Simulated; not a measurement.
## AlAs (F-43m): refractive index against wavelength

The refractive index of AlAs (F-43m) below the direct gap (2.05 eV on the mesh) is read from one computed spectrum, n = √(Re ε).

Symmetry: F-43m, No. 216, cubic system. The conventional cell has a = 5.661 Å, b = 5.661 Å, c = 5.661 Å, α = 90.00°, β = 90.00°, γ = 90.00°. As on site c has 4 Al at 2.45 Å as nearest neighbours. Around Al on site a lie 4 As at 2.45 Å.

Method: PBE, independent particles, k-mesh 12×12×12 with interpolation inside its cells, Gaussian parameter 0.2 eV.

Launch of the response step: `dft run input.yaml --threads 4 --pin off --max-ram 8192MiB --backend cpu --events-out ev --progress --plain --runs-dir out`. The run took 6 s, on 4 threads of Intel(R) Xeon(R) Platinum 8375C CPU @ 2.90GHz (Ice Lake), on a shared host.

| wavelength (nm) | photon energy E (eV) | n |
| --- | --- | --- |
| 3000 | 0.413 | 3.1565 |
| 2000 | 0.620 | 3.1738 |
| 1550 | 0.800 | 3.1950 |
| 1310 | 0.946 | 3.2170 |
| 1064 | 1.165 | 3.2588 |
| 850 | 1.459 | ? |

In the single-oscillator model n² − 1 = E₀E_d/(E₀² − E²), so 1/(n² − 1) = E₀/E_d − E²/(E₀E_d) is linear in E².

Working, on the rows shown:

| x = E² (eV²) | y = 1/(n² − 1) |
| --- | --- |
| 0.170801 | 0.111564 |
| 0.384302 | 0.110217 |
| 0.639837 | 0.108601 |
| 0.895757 | 0.106962 |
| 1.35784 | 0.103953 |

Means: x̄ = 0.68971, ȳ = 0.10826. Σ(x − x̄)(y − ȳ) = -0.005474, Σ(x − x̄)² = 0.8539. Slope = -0.005474 / 0.8539 = -0.006411; intercept = ȳ − slope · x̄ = 0.11268. Turned back into n, the line misses the rows shown by at most 0.00033.

Predict the last column of the withheld row from the fit.

At x = 2.1276 the line gives y = 0.099041, that is 3.3312. The run gave 3.3353, so the extrapolation is off by 0.0041, 2 % of the range in the table.

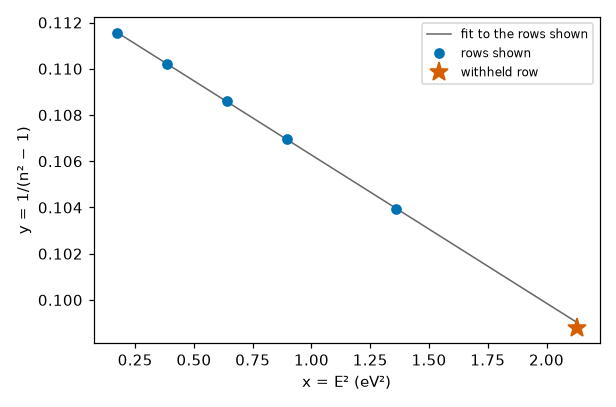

Refitted with all rows, the slope is -0.006536 and the intercept 0.11275. These give E₀ = √(intercept/−slope) = 4.15 eV and E_d = E₀/intercept = 36.8 eV; E₀ is 2.0 times the direct gap. The electronic limit at long wavelengths, without lattice vibrations, is n = √(1 + 1/intercept) = 3.141. Excitons are left out and so are local fields; PBE gaps are as a rule too small. Spin-orbit coupling is left out.
